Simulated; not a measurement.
# SiH5 (doublet): trial inputs and their diagnosis at distance Si1–H5 along a hydrogen transfer = 1.381 Å

2 inputs are run for SiH5 (doublet) as typed; the log has to tell whether the result can be used and what must change.

The runs use an electronic-structure code, Gaussian basis; the settings change from run to run.

### Step 1. The system

The geometry derives from fragments relaxed apart (PBE0/def2-TZVP) and kept rigid, so it is no stationary point. A hydrogen atom is moved between rigid fragments.

6 atoms, charge 0, spin multiplicity 2.

Atoms are counted from 1 here; the program's logs count them from 0.

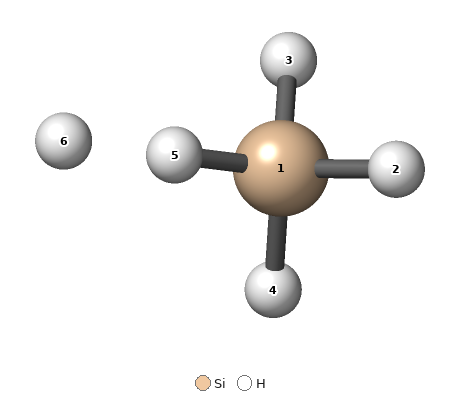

The structure; silicon light orange, hydrogen white; atoms are numbered from 1 in the order of the file.

Geometry (Å):

```
Si   -0.0826    0.0000    0.0000
H    -0.5774    1.3997    0.0000
H    -0.5774   -0.6999    1.2122
H    -0.5774   -0.6999   -1.2122
H     1.2984    0.0000    0.0000
H     2.7344    0.0000    0.0000
```

### Step 2. Input 1

The input, in.yaml:

```yaml
crystal:
  periodic: [false, false, false]
  atoms:
    - {symbol: Si, position_ang: [-0.082563, 0.000000, 0.000000]}
    - {symbol: H, position_ang: [-0.577435, 1.399708, 0.000000]}
    - {symbol: H, position_ang: [-0.577435, -0.699854, 1.212183]}
    - {symbol: H, position_ang: [-0.577435, -0.699854, -1.212183]}
    - {symbol: H, position_ang: [1.298437, 0.000000, 0.000000]}
    - {symbol: H, position_ang: [2.734437, 0.000000, 0.000000]}
basis:
  gaussian: {orbitals: STO-3G}
magnetization: {spin_polarized: false, initial_magnetization: 1}
correlation: {active_space: {window: {electrons: 2, orbitals: 1}}}
```

On the command line:

```console
$ dft run in.yaml --threads 1 --pin off --events-out ev --progress --plain --max-ram 2393MiB
```

Log:

```text
Functional definition: HF
  name "HF"
  cite "Fock, Z. Phys. 61, 126 (1930) doi:10.1007/BF01340294"
  parent pbe
  exchange = exact_x
  correlation = 0
154 factors; integrals over basis functions are off by at most 3.8e-5 eV
mean field evaluation 1: about -7845.6075 eV, gradient 8.9e0 eV
mean field evaluation 2: about -7845.6339 eV, gradient 8.9e0 eV
mean field evaluation 4: about -7846.7031 eV, gradient 4.5e-1 eV
mean field evaluation 8: about -7846.7028 eV, gradient 2.4e-4 eV
mean field -7846.70283399 eV, -288.3610104631 hartree, gradient 2.6e-6 eV, S^2 0.750000; 0 other end points of the search recorded, 0 dependent functions left out
reference -7846.70283399 eV, -288.3610104631 hartree; 10, 9 occupied and 4, 5 virtual orbitals, 154 factors
Error: 2 electrons in 1 orbitals form no window around the highest filled level of the reference
```

Run time: 0.12 s. Hardware: 1 thread of Arm Neoverse N1, shared host.

**Diagnosis.** The run stopped with an error. The active window can't be built from these electrons and orbitals. Fix: choose counts that fit the spin, the electrons and the basis.

### Step 3. Input 2

The input, in.yaml:

```yaml
crystal:
  periodic: [false, false, false]
  atoms:
    - {symbol: Si, position_ang: [-0.082563, 0.000000, 0.000000]}
    - {symbol: H, position_ang: [-0.577435, 1.399708, 0.000000]}
    - {symbol: H, position_ang: [-0.577435, -0.699854, 1.212183]}
    - {symbol: H, position_ang: [-0.577435, -0.699854, -1.212183]}
    - {symbol: H, position_ang: [1.298437, 0.000000, 0.000000]}
    - {symbol: H, position_ang: [2.734437, 0.000000, 0.000000]}
basis:
  gaussian: {orbitals: cc-pVDZ}
magnetization: {spin_polarized: false, initial_magnetization: 1}
correlation: {method: sc_nevpt2, electrons: outside_noble_gas, active_space: {window: {electrons: 3, orbitals: 3}, states: [{multiplicity: 2, irrep: 12, weights: [1]}]}}
```

Launched as before.

Log:

```text
Functional definition: HF
  name "HF"
  cite "Fock, Z. Phys. 61, 126 (1930) doi:10.1007/BF01340294"
  parent pbe
  exchange = exact_x
  correlation = 0
795 factors; integrals over basis functions are off by at most 1.9e-7 eV
mean field evaluation 1: about -7936.8659 eV, gradient 1.1e1 eV
mean field evaluation 2: about -7936.8862 eV, gradient 1.1e1 eV
mean field evaluation 4: about -7938.1224 eV, gradient 6.6e-1 eV
mean field evaluation 8: about -7938.1263 eV, gradient 3.3e-2 eV
mean field -7938.12629249 eV, -291.7207605936 hartree, gradient 7.8e-7 eV, S^2 0.750000; 0 other end points of the search recorded, 0 dependent functions left out
reference -7938.12629249 eV, -291.7207605936 hartree; 10, 9 occupied and 33, 34 virtual orbitals, 795 factors
Error: the irrep 12 is not accepted for these orbitals, which take A', A'', or 1 to 2
```

Run time: 0.7 s. Hardware: 1 thread of Arm Neoverse N1, shared host.

**Diagnosis.** The run stopped with an error. The symmetry label isn't in the molecule's group. Cure: name an irrep that the log lists.

### Step 4. Summary

| input | level | ended | cause | time |
| --- | --- | --- | --- | --- |
| 1 | CASSCF(2,1)/STO-3G | stopped by an error | the active window can't be built from these electrons and orbitals | 0.12 s |
| 2 | NEVPT2(3,3)/cc-pVDZ | stopped by an error | the symmetry label isn't in the molecule's group | 0.7 s |

2 stopped by an error.
